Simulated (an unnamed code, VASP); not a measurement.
# C (Diamond): VASP beside the unnamed code

Aim: how closely do two programs agree when they are given the same cell, functional and k mesh?

Method: plane waves, with VASP 6.6.1 beside it; relaxation of cell and atoms at PBE and zone-centre phonons at LDA, in the unnamed code.

### Step 1. The starting structure

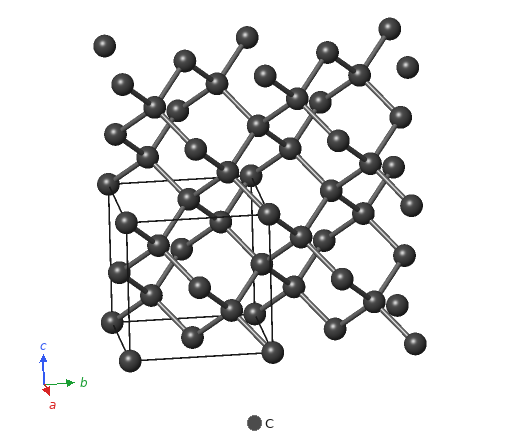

Start, viewed slightly off an axis; carbon dark grey. 1×2×2 cells are drawn. This picture shows the conventional cell, with its axes. Bonds to atoms that aren't drawn are left out. Some periodic images of atoms are drawn too.

As a file:

```cif
data_structure
_symmetry_space_group_name_H-M 'P 1'
_symmetry_Int_Tables_number 1
_cell_length_a 2.5221
_cell_length_b 2.5221
_cell_length_c 2.5221
_cell_angle_alpha 60.000
_cell_angle_beta 60.000
_cell_angle_gamma 60.000
_cell_volume 11.34
loop_
_atom_site_label
_atom_site_type_symbol
_atom_site_fract_x
_atom_site_fract_y
_atom_site_fract_z
_atom_site_occupancy
C1 C 0.75000 0.75000 0.75000 1
C2 C 0.50000 0.50000 0.50000 1
```

### Step 2. The unnamed code: relaxation of cell and atoms, PBE

The unnamed code runs on its default PAW (the set named soft_2) files.

The relaxed volume is the usual yardstick between codes: its relative difference is about their pressure difference at one cell divided by the bulk modulus.

Contents of input.yaml:

```yaml
crystal:
  lattice:
    - [0.0, 1.78337, 1.78337]
    - [1.78337, 0.0, 1.78337]
    - [1.78337, 1.78337, 0.0]
  atoms:
    - { symbol: C, position: [0.75, 0.75, 0.75] }
    - { symbol: C, position: [0.5, 0.5, 0.5] }
hamiltonian:
  xc: pbe
  pseudopotentials: { kind: paw }
kpoints:
  mp_grid: { grid: [14, 14, 14] }
scf:
  occupations: { method: gaussian, width: 0.03 }
relax:
  f_tol: 0.01
  max_steps: 60
  cell: { stress_tol: 0.05 }
output:
  forces: true
  stress: true
```

On the command line:

```bash
> dft run input.yaml --threads 4 --pin off --max-ram 9216MiB --backend cpu --events-out ev --progress --plain --runs-dir out
```

Numbers of over 12 decimals in the logs are rounded to 6 here.

Log:

```text
Engine: dft, aarch64-unknown-linux-gnu
Pseudopotentials: kind: paw
Pseudopotential: C, paw, valence charge 4, recommended cutoff 420 eV (normal), C.paw
Functional definition: PBE
  parameter kappa = 0.804
  parameter beta = 0.066725
  exchange = pbe_x(kappa = kappa, mu = beta*pi^2/3)
  correlation = pbe_c(beta = beta)
Crystal: 2 atoms, lattice volume = 11.344 Å³
Basis set: ecut = 420 eV, 229 PW (Γ), exchange–correlation on 36×36×36 points (8 copies of the dense FFT grid, shifted against one another)
Bands: 8, of which v1, the nominal top of the filled ones, is band 4 counted from 1 (3 counted from 0)
Symmetry: 48 space group operations
Space group: Fd-3m (ITA 227), of the structure as read, at distance tolerance 2.2e-5 Å
k-points: 104 of 2744
Non-local potential: C, projectors of the file, l = 0: 2, l = 1: 2, l = 2: 1
PAW form: soft (Blöchl's): semilocal exchange-correlation on the pseudo side does not see the compensation charge
PAW one-centre angular grid: C, 110 points (default); XC on 64 Gauss nodes
Initial density: superposition of atomic densities (neutral atoms: chi_scale 0, normalization atom), corrected by the library's trained network
Initial wavefunctions: pseudopotential atomic-orbital guess
Functional: x = pbe(κ = 0.804, μ = 0.219515), c = pbe(β = 0.066725)
SCF iter   1: F=—  HF=-501.615291 eV  |F-HF|=—  |Δ(HF+E_count)|=         —  Δρ=1.76e-3  dr2=9.14e-5  ethr=1.77e-3  ⟨swp⟩=4.8  Hψ=5401  notcnv=0
preconditioner: auto → none  [insulator: Δε(μ)=4.145 eV  Ē_g=19.631 eV  σ=0.030 eV  W_gap=1.00  n_scr=0 (ndim 8)  ℏωp=31.2 eV  f_vac=0.000  D(μ)=0.00/eV (n_scr^D=0)  ε∞_Penn≈3.5]
SCF iter   2: F=—  HF=-501.615412 eV  |F-HF|=—  |Δ(HF+E_count)|=   1.21e-4  Δρ=9.04e-4  dr2=2.50e-5  ethr=1.14e-6  ⟨swp⟩=2.0  Hψ=2038  notcnv=0
SCF iter   3: F=—  HF=-501.615464 eV  |F-HF|=—  |Δ(HF+E_count)|=   5.24e-5  Δρ=1.36e-4  dr2=1.34e-6  ethr=3.13e-7  ⟨swp⟩=2.1  Hψ=1230  notcnv=0
SCF iter   4: F=—  HF=-501.615464 eV  |F-HF|=—  |Δ(HF+E_count)|=   4.45e-7  Δρ=6.19e-5  dr2=2.43e-7  ethr=1.68e-8  ⟨swp⟩=1.1  Hψ=860  notcnv=0
iter 5 did not close the SCF: its close was put off for the readings that it lacked (scf_convergence_deferred on its scf_iter line)
SCF iter   5: F=-501.615463 eV  HF=-501.615463 eV  |F-HF|=1.03e-10  |Δ(HF+E_count)|=   2.66e-8  Δρ=4.71e-6  dr2=1.07e-9  ethr=3.04e-9  ⟨swp⟩=2.5  Hψ=1239  notcnv=0
SCF iter   6: F=-501.615463 eV  HF=-501.615463 eV  |F-HF|=7.96e-12  |Δ(HF+E_count)|=  1.05e-10  Δρ=5.33e-7  dr2=9.71e-12  ethr=1.34e-11  ⟨swp⟩=1.2  Hψ=2510  notcnv=0
SCF 1 converged in 6 iterations: F = -501.615463 eV  dr2 = 9.71e-12
  greatest PAW one-centre occupation: 0.644 electrons in one spin orbital (limit 2), on the C atom at site 1 (counted from 0), in its partial waves of l = 0
relax step   1: F+E_penalty+E_count = -501.61546349 eV  Δ(F+E_penalty+E_count) = +0.000e0 eV  max|allowed force component| = 2.776e-17 eV/Å  Δτ_max = 0.0000 Å  P = +1.775 GPa  Ω = 11.344 Å³  (6 SCF iters, dr2 threshold 1.00e-7 eV, accepted)
[...]
relax step   2: F+E_penalty+E_count = -501.61549564 eV  Δ(F+E_penalty+E_count) = -3.215e-5 eV  max|allowed force component| = 8.327e-17 eV/Å  Δτ_max = 0.0000 Å  P = +0.684 GPa  Ω = 11.371 Å³  energy of the carried Pulay correction = -1.800e-4 eV  (6 SCF iters, dr2 threshold 2.00e-7 eV, accepted)
[...]
relax step   3: F+E_penalty+E_count = -501.61541996 eV  Δ(F+E_penalty+E_count) = +7.568e-5 eV  max|allowed force component| = 2.475e-16 eV/Å  Δτ_max = 0.0000 Å  P = +0.003 GPa  Ω = 11.389 Å³  energy of the carried Pulay correction = -2.929e-4 eV  (6 SCF iters, dr2 threshold 2.00e-7 eV, accepted)
[...]
relax step   4: F+E_penalty+E_count = -501.61579222 eV  Δ(F+E_penalty+E_count) = -3.723e-4 eV  max|allowed force component| = 2.128e-16 eV/Å  Δτ_max = 0.0000 Å  P = +0.049 GPa  Ω = 11.389 Å³  stress off target by 4.93e-2 GPa  SCF on the basis re-selected at this cell (its energy is not comparable with the rows above)  (8 SCF iters)
basis re-selected at this cell: Δ(F+E_penalty+E_count) = -3.723e-4 eV, ΔP = +0.046 GPa vs the last step (what re-selecting the basis moved, of the pressure what is left beyond the Pulay correction that the steps carried, after the strain that the cell walked since its last selection, with what the two solves' SCF thresholds leave and, on support functions, any second-order correction that the steps lacked; it is no m [...]
SCF converged after 8 iterations
Free energy (F): -501.615792 eV
Harris-Foulkes:  -501.615792 eV  (|F-HF|=0.00e0)
Internal energy: -501.615792 eV  (E = F + TS)
E sigma→0 (E₀):  -501.615792 eV
Fermi energy:    15.309081 eV
--- Per-component energies (eV) ---
  E_band       = 34.330118
  E_kinetic    = 184.262396
  E_local      = -122.689362  (includes V_loc(G=0)·N_el)
  E_nonlocal   = 53.269340
  E_hartree    = 26.823913
  E_xc         = -97.360343
  E_vxc        = -120.863721  (∫ρ·V_xc dr)
  E_paw        = -198.419815  (= ΣΔE_a)
  E_vpaw       = -13.296380  (= ΣTr[D̂ρ^β])
  E_aug_tail   = 0.000018  (compensation charges beyond the density's cutoff)
  E_ewald      = -347.501940
  E_smearing   = -0.000000  (= −TS)
  E_closure    = 0.000000  (closes the sum)
  Σ components = -501.615792   (vs F -501.615792, Δ=0.00e0)
--- Forces (eV/Å), atoms counted from 1 ---
  atom   1  C      0.00000000     0.00000000     0.00000000
  atom   2  C     -0.00000000    -0.00000000    -0.00000000
  max |Σ_I F_I| component: 2.78e-17 eV/Å
--- Stress (GPa, compression-positive) ---
        0.049313       0.000000       0.000000
       -0.000000       0.049313      -0.000000
        0.000000       0.000000       0.049313
  P = ⅓ Tr σ = 0.0493 GPa (0.493 kbar)
--- Relaxed structure (3 steps of the walk, 3 accepted, 1 SCFs on fresh bases) ---
  F+E_penalty+E_count = -501.61579222 eV   max|allowed force component| = 2.128e-16 eV/Å   (the final SCF, on the basis selected at the relaxed cell)
  cell:  # Å, volume = 11.3887 Å³
    - [0, 1.785728, 1.785728]
    - [1.785728, 0, 1.785728]
    - [1.785728, 1.785728, 0]
  atoms:
    - { symbol: C, position: [0.750000, 0.750000, 0.750000] }
    - { symbol: C, position: [0.5, 0.5, 0.5] }
```

The job ended after 1 s (4 threads of Arm Neoverse V1, shared host; peak memory 0.23 GiB; 3.2 s of CPU time).

### Step 3. VASP: relaxation of cell and atoms, PBE

The same cell, functional, mesh and smearing now go to VASP, with its own data sets and cutoff.

Lines of VASP's logs that name or quote its potential files are left out.

Contents of INCAR:

```
SYSTEM = C
PREC = Accurate
ENCUT = 520
EDIFF = 1E-07
NELM = 100
ISMEAR = 0
SIGMA = 0.03
LREAL = .FALSE.
ALGO = Normal
GGA = PE
NBANDS = 10
LORBIT = 11
LWAVE = .FALSE.
LCHARG = .FALSE.
KPAR = 4
IBRION = 2
NSW = 50
ISIF = 3
EDIFFG = -0.002
```

Contents of POSCAR:

```
C
1.0
    0.0000000000      1.7833700000      1.7833700000
    1.7833700000      0.0000000000      1.7833700000
    1.7833700000      1.7833700000      0.0000000000
C
2
Direct
    0.7500000000      0.7500000000      0.7500000000
    0.5000000000      0.5000000000      0.5000000000
```

Contents of KPOINTS:

```
Automatic mesh
0
Gamma
14 14 14
0 0 0
```

PAW data sets: C (PBE family, release 64).

On the command line:

```bash
> mpirun -np 4 vasp_std
```

Log:

```text
[banner, memory and clock lines left out]
running    4 mpi-ranks, on    1 nodes
 distrk:  each k-point on    1 cores,    4 groups
 distr:  one band on    1 cores,    1 groups

 POSCAR found type information on POSCAR C
 POSCAR found :  1 types and       2 ions
 LDA part: xc-table for (Slater+PW92), standard interpolation
 POSCAR, INCAR and KPOINTS ok, starting setup
 FFT: planning ... GRIDC
 FFT: planning ... GRID_SOFT
 FFT: planning ... GRID
 WAVECAR not read
 entering main loop
       N       E                     dE             d eps       ncg     rms          rms(c)
DAV:   1    -0.515989817298E+00   -0.51599E+00   -0.48207E+03  2218   0.764E+02
DAV:   2    -0.184997264155E+02   -0.17984E+02   -0.17336E+02  2934   0.125E+02
DAV:   3    -0.188234494570E+02   -0.32372E+00   -0.32296E+00  2442   0.131E+01
DAV:   4    -0.188241138643E+02   -0.66441E-03   -0.66437E-03  2308   0.681E-01
DAV:   5    -0.188241146777E+02   -0.81340E-06   -0.81340E-06  2358   0.234E-02    0.556E+00
DAV:   6    -0.183447838764E+02    0.47933E+00   -0.26731E-01  2178   0.388E+00    0.332E+00
DAV:   7    -0.181834645326E+02    0.16132E+00   -0.32289E-01  2262   0.432E+00    0.760E-01
DAV:   8    -0.181852141486E+02   -0.17496E-02   -0.77948E-03  2164   0.710E-01    0.434E-02
DAV:   9    -0.181852491235E+02   -0.34975E-04   -0.65817E-05  2560   0.692E-02    0.239E-02
DAV:  10    -0.181852690390E+02   -0.19916E-04   -0.15682E-05  2172   0.381E-02    0.510E-03
DAV:  11    -0.181852690839E+02   -0.44815E-07   -0.20606E-07  2650   0.445E-03
   1 F= -.18185269E+02 E0= -.18185269E+02  d E =-.181853E+02
 curvature:   0.00 expect dE= 0.000E+00 dE for cont linesearch  0.000E+00
 trial: gam= 0.00000 g(F)=  0.302E-46 g(S)=  0.219E-02 ort = 0.000E+00 (trialstep = 0.100E+01)
 search vector abs. value=  0.219E-02
 bond charge predicted
       N       E                     dE             d eps       ncg     rms          rms(c)
DAV:   1    -0.181857203861E+02   -0.45135E-03   -0.43289E-02  2230   0.182E+00    0.188E-01
DAV:   2    -0.181852287420E+02    0.49164E-03   -0.51021E-04  2238   0.192E-01    0.105E-01
DAV:   3    -0.181850176576E+02    0.21108E-03   -0.33019E-04  2208   0.133E-01    0.151E-02
DAV:   4    -0.181850171798E+02    0.47780E-06   -0.42577E-06  2228   0.195E-02    0.124E-02
DAV:   5    -0.181850159574E+02    0.12224E-05   -0.23637E-07  2202   0.528E-03    0.113E-03
DAV:   6    -0.181850158272E+02    0.13015E-06   -0.68808E-09  1074   0.947E-04    0.717E-04
DAV:   7    -0.181850158136E+02    0.13628E-07   -0.59373E-10  1050   0.232E-04
   2 F= -.18185016E+02 E0= -.18185016E+02  d E =0.253270E-03
 trial-energy change:    0.000253  1 .order    0.000240   -0.002188    0.002668
 step:   0.4465(harm=  0.4505)  dis= 0.00000  next Energy=   -18.185756 (dE=-0.487E-03)
 bond charge predicted
       N       E                     dE             d eps       ncg     rms          rms(c)
DAV:   1    -0.181859658893E+02   -0.95006E-03   -0.13317E-02  2240   0.101E+00    0.104E-01
DAV:   2    -0.181858164080E+02    0.14948E-03   -0.15775E-04  2238   0.107E-01    0.584E-02
DAV:   3    -0.181857547917E+02    0.61616E-04   -0.10137E-04  2212   0.736E-02    0.846E-03
DAV:   4    -0.181857548712E+02   -0.79445E-07   -0.12880E-06  2222   0.107E-02    0.697E-03
DAV:   5    -0.181857549545E+02   -0.83333E-07   -0.71107E-08  1510   0.293E-03
   3 F= -.18185755E+02 E0= -.18185755E+02  d E =-.485871E-03
 curvature:  -0.23 expect dE=-0.129E-08 dE for cont linesearch -0.129E-08
 trial: gam=-0.00161 g(F)=  0.510E-48 g(S)=  0.571E-08 ort = 0.353E-05 (trialstep = 0.889E+00)
 search vector abs. value=  0.100E-09
 reached required accuracy - stopping structural energy minimisation
```

Parts of OUTCAR (step 3):

```text
ion  position               nearest neighbor table
   1  0.750  0.750  0.750-   2 1.54   2 1.54   2 1.54   2 1.54
   2  0.500  0.500  0.500-   1 1.54   1 1.54   1 1.54   1 1.54

  LATTYP: Found a face centered cubic cell.
 ALAT       =     3.5667400000

 Subroutine GETGRP returns: Found 48 space group operations
 (whereof 24 operations were pure point group operations)

The static configuration has the point symmetry T_d .
 The point group associated with its full space group is O_h .

 Found    104 irreducible k-points:

   k-points           NKPTS =    104   k-points in BZ     NKDIM =    104   number of bands    NBANDS=     10

   dimension x,y,z NGX =    20 NGY =   20 NGZ =   20
   dimension x,y,z NGXF=    40 NGYF=   40 NGZF=   40

   ENCUT  =  520.0 eV  38.22 Ry    6.18 a.u.   4.69  4.69  4.69*2*pi/ulx,y,z

   NELECT =       8.0000    total number of electrons

 k-points in reciprocal lattice and weights: Automatic mesh
   0.00000000  0.00000000  0.00000000       0.000
   0.07142857  0.00000000  0.00000000       0.003
   0.14285714  0.00000000  0.00000000       0.003
   0.21428571  0.00000000  0.00000000       0.003
   0.28571429  0.00000000  0.00000000       0.003
   0.35714286  0.00000000  0.00000000       0.003
   0.42857143  0.00000000  0.00000000       0.003
   0.50000000  0.00000000  0.00000000       0.001
   0.07142857  0.07142857  0.00000000       0.002
[...]
-0.28571429  0.42857143  0.21428571       0.009
  -0.28571429  0.50000000  0.21428571       0.004

 average (electrostatic) potential at core
       1 -45.4633       2 -45.4633

 E-fermi :   9.9134

 k-point     1 :       0.0000    0.0000    0.0000
  band No.  band energies     occupation
      1     -11.7530      2.00000
      2       9.6491      2.00000
      3       9.6491      2.00000
      4       9.6491      2.00000
      5      15.2235      0.00000
      6      15.2235      0.00000
      7      15.2235      0.00000
      8      22.8527      0.00000
      9      28.8715      0.00000
    ...

 k-point     2 :       0.0714    0.0000    0.0000
  band No.  band energies     occupation
      1     -11.6121      2.00000
      2       8.7198      2.00000
      3       9.4075      2.00000
      4       9.4075      2.00000
      5      15.5396      0.00000
      6      15.5396      0.00000
      7      15.7750      0.00000
      8      22.9773      0.00000
      9      29.1114      0.00000
    ...

 k-point     3 :       0.1429    0.0000    0.0000
  band No.  band energies     occupation
      1     -11.1909      2.00000
      2       6.6844      2.00000
      3       8.8450      2.00000
      4       8.8450      2.00000
      5      16.2815      0.00000
      6      16.2815      0.00000
      7      16.7252      0.00000
      8      23.3421      0.00000
      9      29.6709      0.00000
    ...

  Total        0.0002809      0.0002809      0.0002809     -0.0000000      0.0000000     -0.0000000
  in kB        0.0394540      0.0394540      0.0394540     -0.0000000      0.0000000     -0.0000000
  external PRESSURE =       0.0394540 kB  Pullay stress =       0.0000000 kB

  energy-cutoff  :      520.00
  volume of cell :       11.41
      direct lattice vectors                 reciprocal lattice vectors
    -0.000000000  1.786709836  1.786709836    -0.279843985  0.279843985  0.279843985
     1.786709836  0.000000000  1.786709836     0.279843985 -0.279843985  0.279843985
     1.786709836  1.786709836  0.000000000     0.279843985  0.279843985 -0.279843985

 POSITION                                       TOTAL-FORCE (eV/Angst)
 -----------------------------------------------------------------------------------
      2.68006      2.68006      2.68006        -0.000000      0.000000      0.000000
      1.78671      1.78671      1.78671         0.000000     -0.000000     -0.000000
 -----------------------------------------------------------------------------------
    total drift:                                0.000000     -0.000000      0.000000

  FREE ENERGIE OF THE ION-ELECTRON SYSTEM (eV)
  ---------------------------------------------------
  free  energy   TOTEN  =       -18.1857549545 eV

  energy  without entropy=      -18.1857549545  energy(sigma->0) =      -18.18575495

 reached required accuracy - stopping structural energy minimisation

 total charge
# of ion       s       p       d       tot
------------------------------------------
    1        0.828   1.742   0.000   2.570
    2        0.828   1.742   0.000   2.570
--------------------------------------------------
tot          1.657   3.484   0.000   5.141

[... 3 further parts left out ...]
```

### Step 4. Comparison

Known differences besides the PAW data sets themselves: both relaxations stop at a tolerance, which leaves soft axes loose, and VASP keeps its plane-wave basis; the cutoff is 420 eV in the unnamed code and 520 eV in VASP; VASP leaves aspherical gradient terms in its spheres out (LASPH is not set), the unnamed code keeps them; the unnamed code adds a Pulay correction to the stress that steers its cell, VASP none. Total energies have different zeros and are not compared.

Compared:

| quantity | unnamed code | VASP | difference |
| --- | --- | --- | --- |
| volume (Å³) | 11.39 | 11.41 | -0.16 % |
| edge a after relaxation, in the typed setting (Å) | 2.525 | 2.527 | -0.06 % |

The walks stopped with 0.05 GPa left in the unnamed code and 0.00 GPa in VASP; each walk ends within a tolerance, so the volume difference is uncertain by about these residues over the bulk modulus, most in soft cells.

(Continued in part 2 of 2.)

[Lines on the potential files, build, host, timing and source positions are cut from VASP's logs without a mark.]

[Logs are printed without paths, hosts, clocks, repeated set-up lines and the standing remarks that a program may print on its own settings, such as how far it seeks lower states.]

[Hosts, paths, dates, database ids (printed as entryN), source tags and the programs' standing remarks are cut or masked in the printed files.]
